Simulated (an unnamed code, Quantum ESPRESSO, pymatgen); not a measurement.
# How much do settings and programs move the PBEsol cell of HfMo2?, part 2 of 2

The experiment: a structure determination of HfMo2 (Metallofizika (Akad. Nauk Ukraiskoi SSR, Inst. Metallofiziki) 46 84 1973; from the Crystallography Open Database) gives coordinates of symmetry Fd-3m and, in the standard setting, a = 7.5500 Å; the temperature isn't stated. Of 3 other database entries left by a screen for date, conditions and known doubts (one for each paper, copies merged, outliers from papers on other subjects dropped), 2 agree within 0.3 % on the edges; their volumes differ by -0.2 to +1.1 %. The edges are given to two decimals, so volume errors under about 0.2 % aren't resolved. The calculations give a static lattice, without the thermal and zero-point expansion that the measured cell holds, so a cell somewhat smaller than measured can be the better one. Before PBEsol is judged against this, how far do numerical settings and the program move its result?

Plane-wave DFT relaxations.

So far. Step 4 (PBEsol, k-mesh 6×6×6): PBEsol, k-mesh 6×6×6: volume error -2.3 %, against -2.3 % for PBEsol; the edges move by 0.00 % at most. Step 5 (PBEsol, cutoff 600 eV): PBEsol, cutoff 600 eV: volume error -2.3 %, against -2.3 % for PBEsol; the edges move by 0.00 % at most.

## 6. PBEsol, k-mesh 10×10×10

Level of this step: DFT, PBEsol, plane waves, PAW files of the set soft_1, scalar-relativistic, no spin, cell and ions relaxed at zero pressure, no thermal or zero-point expansion; PAW set soft_1 (unnamed code).

This run takes the base input with another k-mesh, to see whether the cell has converged in Brillouin-zone sampling.

File input.yaml:

```yaml
crystal:
  lattice:
    - [0.0, 3.775, 3.775]
    - [3.775, 0.0, 3.775]
    - [3.775, 3.775, 0.0]
  atoms:
    - { symbol: Hf, position: [0.0, 0.0, 0.0] }
    - { symbol: Hf, position: [0.25, 0.25, 0.25] }
    - { symbol: Mo, position: [0.625, 0.625, 0.625] }
    - { symbol: Mo, position: [0.125, 0.625, 0.625] }
    - { symbol: Mo, position: [0.625, 0.625, 0.125] }
    - { symbol: Mo, position: [0.625, 0.125, 0.625] }
kpoints:
  mp_grid: { grid: [10, 10, 10] }
scf:
  occupations: { method: fermi_dirac, width: 0.05 }
hamiltonian:
  xc: pbesol
  pseudopotentials: { kind: paw, paw: { folder: soft_1 }, xc_functional: pbe }
relax:
  f_tol: 0.01
  max_steps: 60
  cell: { stress_tol: 0.02 }
output:
  forces: true
  stress: true
```

The run is started by

```sh
$ dft run input.yaml --threads 4 --pin off --max-ram 10240MiB --backend cpu --events-out ev --progress --plain --runs-dir out
```

Numbers of over 12 decimals in the logs are rounded to 6 here.

The program printed:

```text
[...]
Crystal: 6 atoms, lattice volume = 107.592 Å³
Basis set: ecut = 420 eV, 2085 PW (Γ), exchange–correlation on 72×72×72 points (8 copies of the dense FFT grid, shifted against one another)
Bands: 65, of which v1, the nominal top of the filled ones, is band 54 counted from 1 (53 counted from 0)
Symmetry: 48 space group operations
[...]
k-points: 47 of 1000
[...]
cell:  # Å, volume = 105.2244 Å³
    - [0, 3.747102, 3.747102]
    - [3.747102, 0, 3.747102]
    - [3.747102, 3.747102, 0]
  atoms:
    - { symbol: Hf, position: [0, 0, 0] }
    - { symbol: Hf, position: [0.250000, 0.250000, 0.250000] }
    - { symbol: Mo, position: [0.625000, 0.625000, 0.625000] }
    - { symbol: Mo, position: [0.125000, 0.625000, 0.625] }
    - { symbol: Mo, position: [0.625000, 0.625000, 0.125000] }
    - { symbol: Mo, position: [0.625000, 0.125000, 0.625] }
[key lines of the parts left out:]
SCF converged after 6 iterations
Free energy (F): -50788.569287 eV
Fermi energy:    19.752584 eV
P = ⅓ Tr σ = 0.0101 GPa (0.101 kbar)
```

Run time: 23 s. Hardware: 4 threads of Arm Neoverse V2, shared host; peak memory 0.63 GiB.

Conventional cell: a = 7.4942 Å (-0.74 %); volume 17.537 Å³ an atom.

PBEsol, k-mesh 10×10×10: volume error -2.2 %, against -2.3 % for PBEsol; the edges move by 0.03 % at most.

## 7. PBEsol (QE, GBRV)

Another program, Quantum ESPRESSO, with other potentials tests how much of the PBEsol result belongs to the implementation.

File pw.in:

```
&control
  calculation = 'vc-relax'
  pseudo_dir = './'
  outdir = './tmp'
  disk_io = 'none'
  tstress = .true.
  tprnfor = .true.
  forc_conv_thr = 3.89e-04
  etot_conv_thr = 1.0e-4
  nstep = 60
/
&system
  ibrav = 0
  nat = 6
  ntyp = 2
  ecutwfc = 40
  ecutrho = 240
  occupations = 'smearing'
  smearing = 'fd'
  degauss = 0.00367
/
&electrons
  conv_thr = 3.0e-08
  mixing_beta = 0.4
  electron_maxstep = 120
/
&ions
/
&cell
  press_conv_thr = 0.15
/
ATOMIC_SPECIES
  Hf 178.490 hf_pbesol_v1.uspp.F.UPF
  Mo 95.950 mo_pbesol_v1.uspp.F.UPF
CELL_PARAMETERS angstrom
  0.00000000 3.77500000 3.77500000
  3.77500000 0.00000000 3.77500000
  3.77500000 3.77500000 0.00000000
ATOMIC_POSITIONS crystal
  Hf 0.00000000 0.00000000 0.00000000
  Hf 0.25000000 0.25000000 0.25000000
  Mo 0.62500000 0.62500000 0.62500000
  Mo 0.12500000 0.62500000 0.62500000
  Mo 0.62500000 0.62500000 0.12500000
  Mo 0.62500000 0.12500000 0.62500000
K_POINTS automatic
  8 8 8 0 0 0
```

The run is started by

```sh
$ OMP_NUM_THREADS=1 mpirun -n 4 pw.x -nk 4 -in pw.in > pw.x.log
```

The program printed:

```text
Program PWSCF v.7.5 starts

     This program is part of the open-source Quantum ESPRESSO suite
     for quantum simulation of materials; please cite
         "P. Giannozzi et al., J. Phys.:Condens. Matter 21 395502 (2009);
         "P. Giannozzi et al., J. Phys.:Condens. Matter 29 465901 (2017);
         "P. Giannozzi et al., J. Chem. Phys. 152 154105 (2020);
          URL
     in publications or presentations arising from this work. More details at

[...]
-0.00000000   0.00000118  -0.00000000           -0.00        0.17       -0.00
  -0.00000000  -0.00000000   0.00000118           -0.00       -0.00        0.17

     Message from routine punch:
     Nothing written, as per user request (disk_io='none')

     [... timings left out ...]
=------------------------------------------------------------------------------=
   JOB DONE.
=------------------------------------------------------------------------------=
[key lines of the parts left out:]
!    total energy              =    -874.50042855 Ry
the Fermi energy is    18.5406 ev
convergence has been achieved in  14 iterations
```

Conventional cell: a = 7.4857 Å (-0.85 %); volume 17.478 Å³ an atom.

PBEsol (QE, GBRV): volume error -2.5 %, against -2.3 % for PBEsol; the edges move by 0.08 % at most.

## 8. Side by side

```csv
run,Δa (%),ΔV (%),wall time
PBEsol,-0.77,-2.3,16 s
"PBEsol, k-mesh 4×4×4",-0.72,-2.2,4.8 s
"PBEsol, k-mesh 6×6×6",-0.77,-2.3,8.5 s
"PBEsol, cutoff 600 eV",-0.77,-2.3,22 s
"PBEsol, k-mesh 10×10×10",-0.74,-2.2,23 s
"PBEsol (QE, GBRV)",-0.85,-2.5,–
```

The unnamed code times are on 4 threads of Arm Neoverse V2, shared host.

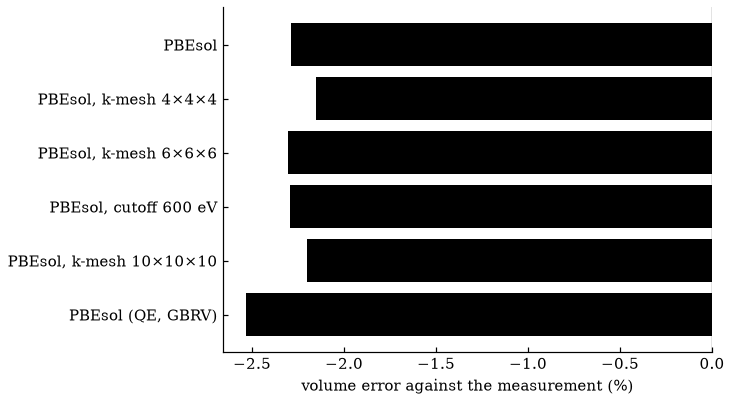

Volume error of each run; bars to the left are cells smaller than measured.

## 9. Results

| Item | Value |
| --- | --- |
| measured volume | 17.932 Å³ an atom |
| PBEsol, base settings | 17.521 Å³ an atom (-2.3 %) |
| range over the runs of the table | -2.5 to -2.2 % |

**Reading.** Among the runs of the table, settings and programs move the PBEsol volume by 0.2 points at most (PBEsol (QE, GBRV)) and single edges by 0.08 %, against a volume error of -2.3 % in the base run. A denser mesh and a higher cutoff move no edge by more than 0.04 %. Across programs and their potentials the volume differs by -0.2 points (PBEsol (QE, GBRV)); their own cutoffs and meshes weren't tested, so this compares set-ups and not programs. Thermal and zero-point motion add to the measured volume, from a few tenths of a percent in stiff or open networks to a few percent in soft salts, soft metals and crystals of the lightest elements. A static lattice lacks it, so the fair target lies below the measured volume, by an amount that wasn't calculated. The other entries differ from the reference by up to 1.1 % in volume. No run shown here has spin-orbit coupling, which can matter for elements this heavy. The series held 16 more runs that this account leaves out, of which 6 used unsound settings on purpose. Their results may lie outside the ranges given here.

[Logs are printed without paths, hosts, clocks, repeated set-up lines and the standing remarks that a program may print on its own settings, such as how far it seeks lower states.]

[Hosts, paths, dates, database ids (printed as entryN), source tags and the programs' standing remarks are cut or masked in the printed files.]

[Quantum ESPRESSO's closing line is left out.]
